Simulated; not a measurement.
Density-of-states calculation, with input and output: SbPd

System: SbPd (P6₃/mmc, 4 atoms in the cell).
Method: DFT HSE06 + D3(BJ), scalar-relativistic, plane waves, PAW, no spin polarisation (unnamed code).

The structure derives from an entry of the Crystallography Open Database. Figures and captions count atoms from 1; the log counts them from 0 in places.

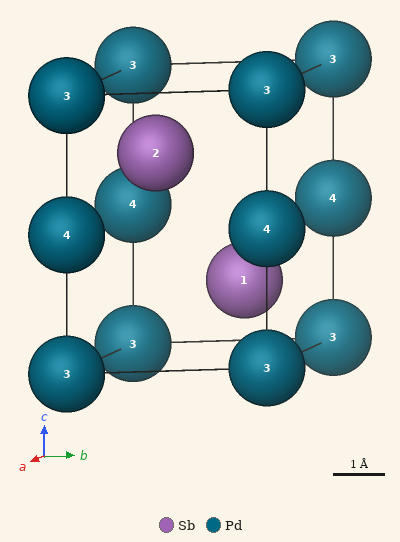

Figure 1. The input geometry (spheres-only view of the cell of the calculation, seen slightly off an axis; atoms are numbered from 1 in the order of the input). An atom can appear more than once, as a periodic image.

## Input
```yaml
crystal:
  lattice:
    - [4.0595217567, 0.0, 0.0]
    - [-2.0297608783, 3.5156489685, 0.0]
    - [0.0, 0.0, 5.6108479627]
  atoms:
    - { symbol: Sb, position: [0.3333333333, 0.6666666667, 0.25] }
    - { symbol: Sb, position: [0.6666666667, 0.3333333333, 0.75] }
    - { symbol: Pd, position: [0.0, 0.0, 0.0] }
    - { symbol: Pd, position: [0.0, 0.0, 0.5] }
basis:
  ecutwfc: 420
  ecutrho_ratio: 4
kpoints:
  mp_grid: { grid: [6, 6, 4] }
hamiltonian:
  xc: hse06
  dispersion: d3bj
scf:
  occupations: { method: gaussian, width: 0.05 }
  n_extra_bands: 14
output:
  forces: true
  stress: true
  eigenvalues: true
  populations: true
  dos: { projected: true, de: 0.02 }
```

Machine: 4 threads of Arm Neoverse V1, 24 GiB of memory available, shared host.

Launch command:
```bash
dft run input.yaml --threads 4 --pin off --max-ram 8192MiB --backend cpu --events-out ev --progress --plain --runs-dir out
```

## Output
```
Warning: output.stress: scf.convergence.dr2_threshold = 1e-7 eV (the SCF's general default) is looser than the 4e-10 eV advised for a printed stress (1e-10 eV for each atom of the cell: 4). What an SCF threshold leaves in a stress goes as its square root, and in the free energy as the threshold itself, and one threshold admits the most on a small cell: of the crystals measured, under no hybrid functional and no lock of the moments, on runs that ended without the residual-converged pass, on stresses that held no estimate of that error, the worst erred by over 100 MPa in a component at 1e-7 eV an atom and by under 5 at 1e-10. Set scf.convergence.dr2_threshold to 4e-10 eV or tighter. The threshold is an SCF's pass mark: one that does not reach it within its budget of iterations ends unconverged, or closes short of it on a stop that the run arms, and scf.convergence.dr2_threshold's page says what that costs each kind of run
Warning: output.stress: scf.exx.energy_threshold = 1e-6 eV is looser than the 4e-8 eV advised for a stress under a hybrid functional (1e-8 eV for each atom of the cell: 4). Every SCF of the exchange loop can meet its threshold on dr2 while the loop round them stops early: no threshold on dr2 bounds what that leaves in the stress. Set scf.exx.energy_threshold to 4e-8 eV or tighter. The threshold is the loop's pass mark: a loop that does not reach it within its budget of cycles ends unconverged, and scf.exx.energy_threshold's page has the law
scf.n_extra_bands = 14 over 33 filled bands (N_el = 66.0): the run solves 47 bands
Engine: dft, aarch64-unknown-linux-gnu
Pseudopotentials: kind: paw
Pseudopotential: Sb, paw, valence charge 15, recommended cutoff 420 eV (normal), Sb.paw
Pseudopotential: Pd, paw, valence charge 18, recommended cutoff 420 eV (normal), Pd.paw
Functional definition: HSE06
  parameter a = 0.25
  parameter omega = 0.11/bohr
  exchange = pbe_x - a*pbe_x_sr(omega) + a*exact_x_sr(omega)
  correlation = pbe_c
Crystal: 4 atoms, lattice volume = 80.077 Å³
Basis set: ecut = 420 eV, 1555 PW (Γ), exchange–correlation on 60×60×80 points (8 copies of the dense FFT grid, shifted against one another)
Bands: 47, of which v1, the nominal top of the filled ones, is band 33 counted from 1 (32 counted from 0)
Symmetry: 24 space group operations
Space group: P63/mmc (ITA 194), of the structure as read, at distance tolerance 4.3e-5 Å
k-points: 21 of 144
Non-local potential: Sb, projectors of the file, l = 0: 2, l = 1: 2, l = 2: 2, l = 3: 2
Non-local potential: Pd, projectors of the file, l = 0: 2, l = 1: 2, l = 2: 2, l = 3: 1
PAW form: soft (Blöchl's): semilocal exchange-correlation on the pseudo side does not see the compensation charge
PAW frozen core: Sb, regenerated for the run's functional, and the local potential with it (the file was generated under x = pbe(κ = 0.804, μ = 0.2195149727645171), c = pbe(β = 0.06672455060314922))
PAW frozen core: Pd, regenerated for the run's functional, and the local potential with it (the file was generated under x = pbe(κ = 0.804, μ = 0.2195149727645171), c = pbe(β = 0.06672455060314922))
PAW one-centre angular grid: Sb, 590 points (default); XC on 64 Gauss nodes
PAW one-centre angular grid: Pd, 590 points (default); XC on 64 Gauss nodes
Initial density: superposition of atomic densities (neutral atoms: chi_scale 0, normalization atom), corrected by the library's trained network
Initial wavefunctions: pseudopotential atomic-orbital guess
Functional: x = pbe(κ = 0.804, μ = 0.2195149727645171), c = pbe(β = 0.06672455060314922), warm-up for x = pbe(κ = 0.804, μ = 0.2195149727645171) + 0.25 (exact − pbe) at short range (hse, ω = 0.20786987370883472 Å⁻¹), c = pbe(β = 0.06672455060314922); HSE06 as pw.x's `hse` composes it (authors' and Libxc's form: `xc: wpbeh`)
SCF iter   1: F=—  HF=-26919.409731 eV  |F-HF|=—  |Δ(HF+E_count)|=         —  Δρ=3.30e-3  dr2=3.18e-3  ethr=1.77e-3  ⟨swp⟩=11.2  Hψ=4640  notcnv=0
preconditioner: auto → Kerker (q_TF=auto, 2.642 Å⁻¹)  [metal: Δε(μ)=0.056 eV  Ē_g=21.965 eV  σ=0.050 eV  W_gap=0.48  n_scr=22 (ndim 8)  ℏωp=29.3 eV  f_vac=0.011  D(μ)=2.18/eV (n_scr^D=20)]
SCF iter   2: F=—  HF=-26919.410214 eV  |F-HF|=—  |Δ(HF+E_count)|=   4.83e-4  Δρ=1.53e-3  dr2=4.65e-4  ethr=4.82e-6  ⟨swp⟩=4.8  Hψ=2562  notcnv=0  defer=8
SCF iter   3: F=—  HF=-26919.410371 eV  |F-HF|=—  |Δ(HF+E_count)|=   1.57e-4  Δρ=7.40e-4  dr2=1.29e-4  ethr=7.05e-7  ⟨swp⟩=2.1  Hψ=1689  notcnv=0  defer=3
iter 4 solved again at ethr=1.21e-8 eV; its pass at ethr=1.95e-7 eV (dr2=7.99e-6 eV) is discarded
SCF iter   4: F=—  HF=-26919.410432 eV  |F-HF|=—  |Δ(HF+E_count)|=   6.08e-5  Δρ=8.42e-5  dr2=8.00e-6  ethr=1.21e-8  ⟨swp⟩=2.2  Hψ=3513  notcnv=0  defer=1
SCF iter   5: F=—  HF=-26919.410432 eV  |F-HF|=—  |Δ(HF+E_count)|=   1.39e-7  Δρ=2.78e-5  dr2=6.62e-7  ethr=1.21e-8  ⟨swp⟩=3.0  Hψ=1716  notcnv=0  defer=1
SCF iter   6: F=—  HF=-26919.410432 eV  |F-HF|=—  |Δ(HF+E_count)|=   3.25e-7  Δρ=1.18e-5  dr2=1.15e-7  ethr=1.00e-9  ⟨swp⟩=3.0  Hψ=2098  notcnv=0
SCF iter   7: F=—  HF=-26919.410432 eV  |F-HF|=—  |Δ(HF+E_count)|=   1.03e-7  Δρ=3.07e-6  dr2=5.51e-9  ethr=1.74e-10  ⟨swp⟩=3.0  Hψ=1859  notcnv=0
SCF iter   8: F=-26919.410432 eV  HF=-26919.410432 eV  |F-HF|=2.51e-10  |Δ(HF+E_count)|=   1.08e-8  Δρ=9.44e-7  dr2=6.97e-10  ethr=8.35e-12  ⟨swp⟩=3.0  Hψ=2063  notcnv=0
SCF 1 converged in 8 iterations: F = -26919.410432 eV  dr2 = 6.97e-10
  greatest PAW one-centre occupation: 0.999 electrons in one spin orbital (limit 2), on the Pd atom at site 3 (counted from 0), in its partial waves of l = 0
Initial density: handed on by an earlier stage of this run
Initial wavefunctions: those handed on with the density
Functional: x = pbe(κ = 0.804, μ = 0.2195149727645171) + 0.25 (exact − pbe) at short range (hse, ω = 0.20786987370883472 Å⁻¹), c = pbe(β = 0.06672455060314922); HSE06 as pw.x's `hse` composes it (authors' and Libxc's form: `xc: wpbeh`)
Exchange kernel: α = 0.2500, screened, ω = 0.2079 Å⁻¹, Wigner–Seitz truncation, v(0) = 1046.6765 eV·Å³, q-mesh 6×6×4, nearest image of the exchange supercell L = 22.44 Å, pair-density grid 24×24×30, without the augmentation charges, whose exchange is taken in its separable form by FFT convolution over the k-point mesh (sized by the pseudopotential files, 24×24×40 at the most), smooth part of the exact exchange by density-matrix convolution
Frozen-core exchange: fock
iter 1 solved again at ethr=2.74e-4 eV; its pass at ethr=1.00e-1 eV (dr2=1.81e-1 eV) is discarded
SCF iter   1: F=—  HF=-26933.360082 eV  |F-HF|=—  |Δ(HF+E_count)|=         —  Δρ=1.23e-2  dr2=2.03e-1  ethr=2.74e-4  ⟨swp⟩=3.9  Hψ=4127  notcnv=0
preconditioner: auto → Kerker (q_TF=auto, 2.642 Å⁻¹)  [metal: Δε(μ)=0.061 eV  Ē_g=13.629 eV  σ=0.050 eV  W_gap=0.50  n_scr=22 (ndim 8)  ℏωp=22.7 eV  f_vac=0.011  D(μ)=2.13/eV (n_scr^D=20)]
SCF iter   2: F=—  HF=-26933.321003 eV  |F-HF|=—  |Δ(HF+E_count)|=   3.91e-2  Δρ=5.14e-3  dr2=2.19e-2  ethr=2.74e-4  ⟨swp⟩=2.5  Hψ=1993  notcnv=0
preconditioner: auto → none  [insulator: Δε(μ)=0.141 eV  Ē_g=13.540 eV  σ=0.050 eV  W_gap=0.58  n_scr=22 (ndim 8)  ℏωp=22.7 eV  f_vac=0.011  D(μ)=1.84/eV (n_scr^D=8)]
SCF iter   3: F=—  HF=-26933.313002 eV  |F-HF|=—  |Δ(HF+E_count)|=   8.00e-3  Δρ=1.08e-3  dr2=1.72e-3  ethr=3.02e-5  ⟨swp⟩=3.0  Hψ=2121  notcnv=0
SCF iter   4: F=—  HF=-26933.323554 eV  |F-HF|=—  |Δ(HF+E_count)|=   1.06e-2  Δρ=1.00e-3  dr2=7.18e-4  ethr=5.31e-7  ⟨swp⟩=4.0  Hψ=2817  notcnv=0
SCF iter   5: F=—  HF=-26933.323371 eV  |F-HF|=—  |Δ(HF+E_count)|=   1.83e-4  Δρ=1.73e-4  dr2=1.96e-5  ethr=5.31e-7  ⟨swp⟩=3.0  Hψ=1864  notcnv=0
SCF iter   6: F=-26933.323492 eV  HF=-26933.323494 eV  |F-HF|=2.27e-6  |Δ(HF+E_count)|=   1.23e-4  Δρ=1.30e-4  dr2=4.20e-6  ethr=6.43e-9  ⟨swp⟩=4.3  Hψ=3154  notcnv=0
SCF 2 stopped early in 6 iterations: F = -26933.323492 eV  dr2 = 4.20e-6
  greatest PAW one-centre occupation: 1.001 electrons in one spin orbital (limit 2), on the Pd atom at site 3 (counted from 0), in its partial waves of l = 0
hybrid outer 1: dexx = +1.160e-2 eV, tail = 1.20e-4 eV
Exchange kernel: α = 0.2500, screened, ω = 0.2079 Å⁻¹, Wigner–Seitz truncation, v(0) = 1046.6765 eV·Å³, q-mesh 6×6×4, nearest image of the exchange supercell L = 22.44 Å, pair-density grid 24×24×30, without the augmentation charges, whose exchange is taken in its separable form by FFT convolution over the k-point mesh (sized by the pseudopotential files, 24×24×40 at the most), smooth part of the exact exchange by density-matrix convolution
Frozen-core exchange: fock
SCF iter   1: F=—  HF=-26933.323849 eV  |F-HF|=—  |Δ(HF+E_count)|=         —  Δρ=1.34e-4  dr2=7.81e-6  ethr=9.08e-7  ⟨swp⟩=4.2  Hψ=2145  notcnv=0
preconditioner: auto → none  [insulator: Δε(μ)=0.183 eV  Ē_g=13.510 eV  σ=0.050 eV  W_gap=0.58  n_scr=22 (ndim 8)  ℏωp=22.7 eV  f_vac=0.011  D(μ)=1.84/eV (n_scr^D=8)]
SCF iter   2: F=—  HF=-26933.323848 eV  |F-HF|=—  |Δ(HF+E_count)|=   8.08e-7  Δρ=5.35e-5  dr2=6.88e-7  ethr=8.37e-9  ⟨swp⟩=3.2  Hψ=2033  notcnv=0
SCF iter   3: F=—  HF=-26933.323849 eV  |F-HF|=—  |Δ(HF+E_count)|=   9.18e-7  Δρ=1.12e-5  dr2=6.14e-8  ethr=7.58e-10  ⟨swp⟩=3.8  Hψ=2201  notcnv=0  defer=3
SCF iter   4: F=-26933.323849 eV  HF=-26933.323849 eV  |F-HF|=5.93e-10  |Δ(HF+E_count)|=   2.46e-8  Δρ=1.31e-6  dr2=3.26e-9  ethr=8.78e-11  ⟨swp⟩=3.4  Hψ=2471  notcnv=0  defer=1
SCF 3 converged in 4 iterations: F = -26933.323849 eV  dr2 = 3.26e-9
  Residual-converged pass: ⟨swp⟩=3.0  Hψ=1754  notcnv=0  max |occ|·‖R‖ = 2.4e-6 eV (tolerance 2.4e-6 eV)  dr2=3.27e-9  dr2_onsite=2.52e-10  max |Δocc| = 2.2e-16
```

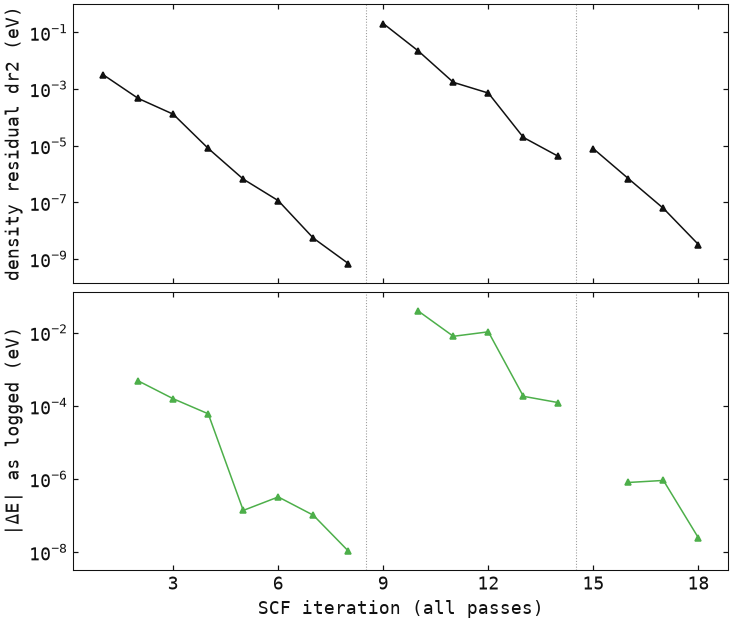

Figure 2. Convergence of the self-consistent field: density residual dr2 and size of the energy change against the SCF iteration. The run starts with a semilocal functional; after that each stretch between dotted lines is one SCF of the hybrid functional between two exact rebuilds of the exchange operator by the outer loop. Early passes are stopped at a loose threshold. The passes take 8, 6 and 4 iterations.

```
hybrid outer 2: dexx = +1.920e-6 eV, tail = 7.79e-8 eV, Δε = 2.52e-3 eV (about 8.38e-5 eV left of the loop's levels)
hybrid SCF converged: 2 outer / 10 inner (+8 warm-up), last move |dexx| = 1.92e-6 eV, tail = 7.79e-8 eV
Stability not checked: this state was not tested for a lower state beside it, because the functional holds exact exchange (a hybrid, or Hartree-Fock), whose exchange loop this test does not read (fock_operator; see scf.lower_state_search)
Free energy (F): -26933.323850 eV
Frozen-core exchange: fock
Harris-Foulkes:  -26933.323850 eV  (|F-HF|=5.93e-10)
Internal energy: -26933.321551 eV  (E = F + TS)
E sigma→0 (E₀):  -26933.322700 eV
Entropy (-TS):   -0.002299 eV (-0.575 meV/atom)
Fermi energy:    15.371542 eV
--- Per-component energies (eV) ---
  E_band       = -788.930204
  E_kinetic    = 1450.137303
  E_local      = -7276.172210  (includes V_loc(G=0)·N_el)
  E_nonlocal   = 1160.696167
  E_hartree    = 3155.421106
  E_xc         = -494.965488
  E_vxc        = -494.613850  (∫ρ·V_xc dr)
  E_exx        = -223.895351  (= α·E_x^exact, valence–valence)
  E_paw        = -16569.919357  (= ΣΔE_a)
  E_vpaw       = -1492.031306  (= ΣTr[D̂ρ^β])
  E_aug_tail   = 0.000390  (compensation charges beyond the density's cutoff)
  E_ewald      = -8130.457677
  E_disp       = -3.105175  (pairwise vdW)
  E_core_change = -1.061257  (= ΣΔE_core)
  E_smearing   = -0.002299  (= −TS)
  E_closure    = -0.000000  (closes the sum)
  Σ components = -26933.323850   (vs F -26933.323850, Δ=3.64e-12)
--- Forces (eV/Å), atoms counted from 1 ---
  atom   1  Sb    -0.00000000    -0.00000000     0.00000000
  atom   2  Sb     0.00000000     0.00000000     0.00000000
  atom   3  Pd    -0.00000000    -0.00000000    -0.00000000
  atom   4  Pd    -0.00000000    -0.00000000     0.00000000
  max |Σ_I F_I| component: 7.40e-31 eV/Å
--- Stress (GPa, compression-positive) ---
       -4.481059      -0.000000       0.000000
        0.000000      -4.481059       0.000000
        0.000000       0.000000      -4.191027
  P = ⅓ Tr σ = -4.3844 GPa (-43.844 kbar)
--- Band table (eV; the first three rows and the last of 21) ---
  k-point 0: bands = ["-74.3401", "-74.3245", "-38.8294", "-38.7665", "-38.7665", "-38.7490", "-38.7490", "-38.6242", "-16.5842", "-16.5842", "-16.5597", "-16.5573", "-16.5573", "-16.5567", "-16.5515", "-16.5515", "-16.5472", "-16.5472", "1.7714", "5.6108", "8.2043", "9.1086", "9.1086", "9.4232", "10.3398", "10.3398", "10.9788", "10.9788", "12.0689", "12.0689", "14.6444", "16.0457", "16.0457", "18.4214", "18.9528", "18.9545", "18.9545", "21.9521", "21.9952", "21.9952", "24.9704", "24.9704", "25.0894", "25.7529", "26.6071", "26.8967", "26.8967"]
  k-point 1: bands = ["-74.3379", "-74.3268", "-38.7998", "-38.7640", "-38.7640", "-38.7517", "-38.7517", "-38.6546", "-16.5800", "-16.5800", "-16.5604", "-16.5604", "-16.5592", "-16.5570", "-16.5512", "-16.5512", "-16.5487", "-16.5487", "2.0975", "4.4838", "9.3432", "9.3432", "9.4178", "9.7185", "10.5051", "10.5051", "10.6829", "10.6829", "11.6184", "11.6184", "14.2781", "16.7656", "16.7656", "16.9632", "18.7539", "18.7539", "19.6331", "22.0610", "22.0610", "22.6251", "23.7980", "23.7980", "24.2213", "24.5983", "26.8019", "27.6342", "27.6342"]
  k-point 2: bands = ["-74.3323", "-74.3323", "-38.7579", "-38.7579", "-38.7579", "-38.7579", "-38.7274", "-38.7274", "-16.5698", "-16.5698", "-16.5698", "-16.5698", "-16.5580", "-16.5580", "-16.5504", "-16.5504", "-16.5504", "-16.5504", "3.0453", "3.0453", "9.9719", "9.9719", "9.9719", "9.9719", "10.2045", "10.2045", "10.9607", "10.9607", "10.9607", "10.9607", "14.8288", "14.8288", "17.9975", "17.9975", "17.9975", "17.9975", "21.2698", "21.2698", "22.5387", "22.5387", "22.5387", "22.5387", "23.9137", "23.9137", "29.4006", "29.4006", "29.5648"]
  k-point 20: bands = ["-74.3324", "-74.3324", "-38.7583", "-38.7583", "-38.7574", "-38.7574", "-38.7265", "-38.7265", "-16.5748", "-16.5748", "-16.5676", "-16.5676", "-16.5485", "-16.5485", "-16.5474", "-16.5474", "-16.5437", "-16.5437", "4.5253", "4.5253", "8.9810", "8.9810", "10.1643", "10.1643", "10.1954", "10.1954", "11.0307", "11.0307", "11.2561", "11.2561", "12.5995", "12.5995", "12.8950", "12.8950", "19.7019", "19.7019", "22.4337", "22.4337", "23.4249", "23.4249", "25.0465", "25.0465", "25.2734", "25.2734", "27.0146", "27.0146", "32.8066"]
--- Löwdin populations: 4 sites ---
  site symbol       q [e]
     0     Sb     15.4215
     1     Sb     15.4215
     2     Pd     17.3772
     3     Pd     17.3772
  spilling = 0.006101 (of n_electrons = 66.000000)
```

## File populations.tsv
```
# site	symbol	l	j	q
# orbitals = lowdin
# n_electrons = 66.000000
# spilling = 0.006101
0	Sb	0_5S	-	1.818363
0	Sb	1_5P	-	3.603904
0	Sb	2_4D	-	9.999207
1	Sb	0_5S	-	1.818363
1	Sb	1_5P	-	3.603904
1	Sb	2_4D	-	9.999207
2	Pd	0_4S	-	1.996633
2	Pd	1_4P	-	5.994385
2	Pd	2_4D	-	9.386176
3	Pd	0_4S	-	1.996633
3	Pd	1_4P	-	5.994385
3	Pd	2_4D	-	9.386176
```

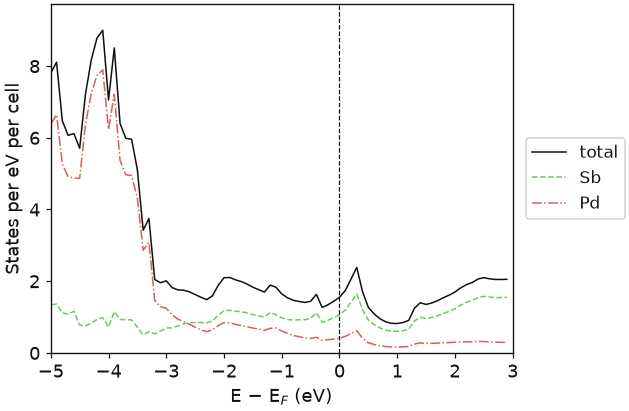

Figure 3. Density of states (projected on Löwdin-orthogonalised atomic shells), with energies from the Fermi level. There are states at the Fermi level: a metal at this level of theory.

## Key numbers

| quantity | value |
| --- | --- |
| outcome | converged |
| space group (tolerance 0.01 Å) | P6₃/mmc (194) |
| electrons treated | 66 |
| free energy | −26933.3239 eV |
| dispersion energy | −3.1052 eV |
| Fermi energy | 15.372 eV |
| gap on the k-point mesh | none (metallic) |
| pressure | −4.38 GPa |
| largest force (length of the vector) | under 0.001 eV/Å |
| wall time | 41 s (CPU time 2.3 min) |
| peak memory | 2.3 GiB |

## Notes

The program warns: the exchange loop's threshold is looser than advised for the stress; the SCF threshold is looser than advised for the printed stress.
